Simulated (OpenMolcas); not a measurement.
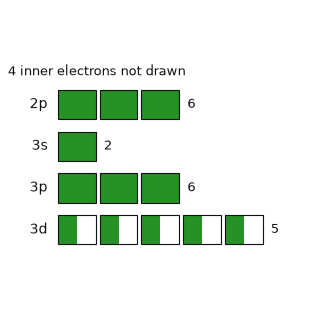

The outer shells of the leading configuration of the lowest level: a box for each of the 2l + 1 orbitals, shaded by the share of the shell that is filled, with the electron count at the right.

## Multiconfigurational calculation: Fe³⁺ (part 1 of 2)

- system: Fe³⁺, among 3 point charges of −3 e at 1.72 Å, trigonal planar (D3h), whose field is part of the energies.
- method: state-averaged CASSCF, active space 5 electrons in the shell 3d, basis ANO-RCC-VDZP, DKH2 scalar Hamiltonian, spin-orbit coupling by RASSI with atomic mean-field integrals (OpenMolcas)

### Log (extracts)
```
--- SEWARD ---
Basis set label: FE.ANO-RCC...5S4P2D1F.

      Electronic valence basis set:
      ------------------
      Associated Effective Charge  26.000000 au
      Associated Actual Charge     26.000000 au
      Nuclear Model: Point charge

      Shell  nPrim  nBasis  Cartesian Spherical Contaminant
         s      21       5        X
         p      15       4        X
         d      10       2                 X
         f       6       1                 X
                  Relativistic Douglas-Kroll-Hess integrals:
                    - DKH order of Hamiltonian: 2
                    - DKH order of Properties : 0
                  Atomic mean-field integrals
--- RASSCF ---
Wave function specifications:
      -----------------------------

      Number of closed shell electrons          18
      Number of electrons in active shells       5
      Max number of holes in RAS1 space          0
      Max nr of electrons in RAS3 space          0
      Number of inactive orbitals                9
      Number of active orbitals                  5
      Number of secondary orbitals              20
      Spin quantum number                      2.5
      State symmetry                             1
Orbital specifications:
      -----------------------

      Symmetry species                           1
                                                 a
      Frozen orbitals                            0
      Inactive orbitals                          9
      Active orbitals                            5
      RAS1 orbitals                              0
      RAS2 orbitals                              5
      RAS3 orbitals                              0
      Secondary orbitals                        20
      Deleted orbitals                           0
      Number of basis functions                 34
      Number of CSFs                             1
      Number of root(s) required                 1
      Iter CI   SX   CI       RASSCF       Energy    max ROT     max BLB   max BLB  Level Ln srch  Step   QN
          iter iter root      energy       change     param      element    value   shift minimum  type update
 Nr of preliminary CI iterations:   1
      Total energies have been shifted. Add                -1000.00 au
        1   1    9    1  -277.52164304    0.00E+00  -1.82E-01*   7  20 1 -4.12E-01*  0.24   0.00    SX    NO
        2   1    9    1  -277.79387026   -2.72E-01* -5.54E-02    9  22 1  2.50E-01*  0.55   0.00    SX    NO
        3   1    8    1  -277.81950260   -2.56E-02* -1.81E-02    7  20 1 -4.63E-02*  0.43   0.00    SX    NO
        4   1    8    1  -277.82216329   -2.66E-03* -1.05E-02    9  22 1  2.29E-02*  0.47   0.00    SX    NO
        5   1    8    1  -277.82257589   -4.13E-04*  3.51E-03    8  21 1 -7.90E-03*  0.45   0.88    QN   YES
        6   1    8    1  -277.82265244   -7.66E-05*  1.74E-03    8  21 1 -2.06E-03*  0.46   1.50    LS   YES
        7   1    7    1  -277.82266194   -9.49E-06* -1.25E-03   12  25 1 -1.47E-03*  0.46   1.01    QN   YES
        8   1    7    1  -277.82266529   -3.35E-06* -2.93E-04   12  25 1 -3.24E-04*  0.46   1.20    QN   YES
        9   1    6    1  -277.82266545   -1.65E-07*  3.18E-05    9  22 1 -6.16E-05   0.46   1.11    QN   YES
       10   1    5    1  -277.82266546   -5.46E-09   9.58E-06    7  14 1 -1.16E-05   0.46   1.17    QN   YES
      Convergence after 10 iterations
       11   1    5    1  -277.82266546   -2.57E-10   9.58E-06    7  14 1 -3.17E-06   0.46   1.17    QN   YES
      Natural orbitals and occupation numbers for root  1
      sym 1:   1.000000   1.000000   1.000000   1.000000   1.000000
::    RASSCF root number  1 Total energy:  -1277.82266546
--- RASSCF ---
Wave function specifications:
      -----------------------------

      Number of closed shell electrons          18
      Number of electrons in active shells       5
      Max number of holes in RAS1 space          0
      Max nr of electrons in RAS3 space          0
      Number of inactive orbitals                9
      Number of active orbitals                  5
      Number of secondary orbitals              20
      Spin quantum number                      1.5
      State symmetry                             1
Orbital specifications:
      -----------------------

      Symmetry species                           1
                                                 a
      Frozen orbitals                            0
      Inactive orbitals                          9
      Active orbitals                            5
      RAS1 orbitals                              0
      RAS2 orbitals                              5
      RAS3 orbitals                              0
      Secondary orbitals                        20
      Deleted orbitals                           0
      Number of basis functions                 34
      Number of CSFs                            24
      Number of root(s) required                24
      Iter CI   SX   CI       RASSCF       Energy    max ROT     max BLB   max BLB  Level Ln srch  Step   QN
          iter iter root      energy       change     param      element    value   shift minimum  type update
 Nr of preliminary CI iterations:   1
      Total energies have been shifted. Add                -1000.00 au
        1   1    8    0  -277.60968537    0.00E+00  -1.45E-02   10  23 1 -2.48E-02*  0.43   0.00    SX    NO
        2   1    8    0  -277.61128270   -1.60E-03*  2.50E-03    7  22 1 -2.23E-02*  0.41   0.00    SX    NO
        3   1    8    0  -277.61145181   -1.69E-04*  2.05E-03    8  21 1  3.02E-03*  0.41   0.00    SX    NO
        4   1    8    0  -277.61147413   -2.23E-05* -5.73E-04    7  22 1 -2.81E-03*  0.41   0.00    SX    NO
        5   1    7    0  -277.61147741   -3.28E-06* -2.56E-04    7  22 1  6.86E-04*  0.41   0.75    QN   YES
        6   1    6    0  -277.61147801   -5.94E-07* -1.29E-04   12  25 1 -8.37E-05   0.41   1.11    QN   YES
        7   1    6    0  -277.61147804   -2.91E-08*  5.41E-05    8  21 1 -2.58E-05   0.41   1.33    QN   YES
        8   1    4    0  -277.61147804   -3.29E-09  -4.71E-06   11  24 1  4.92E-06   0.41   1.09    QN   YES
      Convergence after  8 iterations
        9   1    4    0  -277.61147804   -1.06E-10  -4.71E-06    7  22 1  1.56E-06   0.41   1.09    QN   YES
      Natural orbitals and occupation numbers for root  1
      sym 1:   1.000000   1.000000   1.847250   1.000000   0.152750
      Natural orbitals and occupation numbers for root  2
      sym 1:   0.152752   1.000000   1.847251   1.000000   0.999998
      Natural orbitals and occupation numbers for root  3
      sym 1:   0.607685   1.392315   1.000000   1.392315   0.607685
::    RASSCF root number  1 Total energy:  -1277.70208639
::    RASSCF root number  2 Total energy:  -1277.70208638
::    RASSCF root number  3 Total energy:  -1277.68900992
::    RASSCF root number  4 Total energy:  -1277.68880005
::    RASSCF root number  5 Total energy:  -1277.68146246
::    RASSCF root number  6 Total energy:  -1277.68146246
::    RASSCF root number  7 Total energy:  -1277.66648320
::    RASSCF root number  8 Total energy:  -1277.66648320
::    RASSCF root number  9 Total energy:  -1277.66061896
::    RASSCF root number 10 Total energy:  -1277.65184348
::    RASSCF root number 11 Total energy:  -1277.65184348
::    RASSCF root number 12 Total energy:  -1277.63684183
::    RASSCF root number 13 Total energy:  -1277.63684183
::    RASSCF root number 14 Total energy:  -1277.62610259
::    RASSCF root number 15 Total energy:  -1277.61319488
::    RASSCF root number 16 Total energy:  -1277.59139486
::    RASSCF root number 17 Total energy:  -1277.59139485
::    RASSCF root number 18 Total energy:  -1277.54357956
::    RASSCF root number 19 Total energy:  -1277.50911755
::    RASSCF root number 20 Total energy:  -1277.50911755
::    RASSCF root number 21 Total energy:  -1277.50507252
::    RASSCF root number 22 Total energy:  -1277.50502518
::    RASSCF root number 23 Total energy:  -1277.48280488
::    RASSCF root number 24 Total energy:  -1277.48280488
--- RASSCF ---
Wave function specifications:
      -----------------------------

      Number of closed shell electrons          18
      Number of electrons in active shells       5
      Max number of holes in RAS1 space          0
      Max nr of electrons in RAS3 space          0
      Number of inactive orbitals                9
      Number of active orbitals                  5
      Number of secondary orbitals              20
      Spin quantum number                      0.5
      State symmetry                             1
Orbital specifications:
      -----------------------

      Symmetry species                           1
                                                 a
      Frozen orbitals                            0
      Inactive orbitals                          9
      Active orbitals                            5
      RAS1 orbitals                              0
      RAS2 orbitals                              5
      RAS3 orbitals                              0
      Secondary orbitals                        20
      Deleted orbitals                           0
      Number of basis functions                 34
      Number of CSFs                            75
      Number of root(s) required                75
      Iter CI   SX   CI       RASSCF       Energy    max ROT     max BLB   max BLB  Level Ln srch  Step   QN
          iter iter root      energy       change     param      element    value   shift minimum  type update
 Nr of preliminary CI iterations:   1
      Total energies have been shifted. Add                -1000.00 au
        1   1    9    0  -277.48584825    0.00E+00   8.69E-03   10  23 1 -1.50E-02*  0.40   0.00    SX    NO
        2   1    9    0  -277.48642618   -5.78E-04* -1.98E-03    7  22 1 -1.40E-02*  0.38   0.00    SX    NO
        3   1    8    0  -277.48649272   -6.65E-05*  1.36E-03    9  20 1  2.37E-03*  0.39   0.00    SX    NO
        4   1    8    0  -277.48650256   -9.83E-06*  4.40E-04    7  22 1 -1.96E-03*  0.38   0.00    SX    NO
        5   1    7    0  -277.48650418   -1.63E-06* -1.70E-04    9  20 1  5.79E-04*  0.38   0.72    QN   YES
        6   1    6    0  -277.48650452   -3.41E-07* -5.98E-05   12  15 1 -3.94E-05   0.38   1.05    QN   YES
        7   1    5    0  -277.48650453   -7.75E-09  -2.78E-05    8  21 1 -1.58E-05   0.38   1.39    QN   YES
      Convergence after  7 iterations
        8   1    5    0  -277.48650453   -9.03E-10  -2.78E-05   11  24 1  1.69E-06   0.38   1.39    QN   YES
      Natural orbitals and occupation numbers for root  1
      sym 1:   0.627589   0.998139   1.744824   1.001861   0.627588
      Natural orbitals and occupation numbers for root  2
      sym 1:   0.627587   1.001861   1.744824   0.998139   0.627589
      Natural orbitals and occupation numbers for root  3
      sym 1:   0.560711   1.357063   1.164451   1.357063   0.560711
::    RASSCF root number  1 Total energy:  -1277.61730963
::    RASSCF root number  2 Total energy:  -1277.61730963
::    RASSCF root number  3 Total energy:  -1277.61441306
::    RASSCF root number  4 Total energy:  -1277.61403191
::    RASSCF root number  5 Total energy:  -1277.61403191
::    RASSCF root number  6 Total energy:  -1277.61116879
::    RASSCF root number  7 Total energy:  -1277.61115262
::    RASSCF root number  8 Total energy:  -1277.60666949
::    RASSCF root number  9 Total energy:  -1277.60666949
::    RASSCF root number 10 Total energy:  -1277.59899437
::    RASSCF root number 11 Total energy:  -1277.59899436
::    RASSCF root number 12 Total energy:  -1277.59767770
::    RASSCF root number 13 Total energy:  -1277.59767770
::    RASSCF root number 14 Total energy:  -1277.59746915
::    RASSCF root number 15 Total energy:  -1277.59511258
::    RASSCF root number 16 Total energy:  -1277.59511258
::    RASSCF root number 17 Total energy:  -1277.58823275
::    RASSCF root number 18 Total energy:  -1277.58796529
::    RASSCF root number 19 Total energy:  -1277.58505474
::    RASSCF root number 20 Total energy:  -1277.58459305
::    RASSCF root number 21 Total energy:  -1277.58449056
::    RASSCF root number 22 Total energy:  -1277.57591793
::    RASSCF root number 23 Total energy:  -1277.57591793
::    RASSCF root number 24 Total energy:  -1277.57347397
::    RASSCF root number 25 Total energy:  -1277.57347397
::    RASSCF root number 26 Total energy:  -1277.57078497
::    RASSCF root number 27 Total energy:  -1277.57078497
::    RASSCF root number 28 Total energy:  -1277.56718953
::    RASSCF root number 29 Total energy:  -1277.56707336
::    RASSCF root number 30 Total energy:  -1277.55415441
```

(Continued in part 2.) Outcome of the run: converged.

The OpenMolcas run behind this took 23 s of wall time on one thread of Arm Neoverse V2. Launch command: `OMP_NUM_THREADS=1 MOLCAS_MEM=1689 MOLCAS_PROJECT=a pymolcas a.inp > a.log`. The host was shared, so the time is rough.
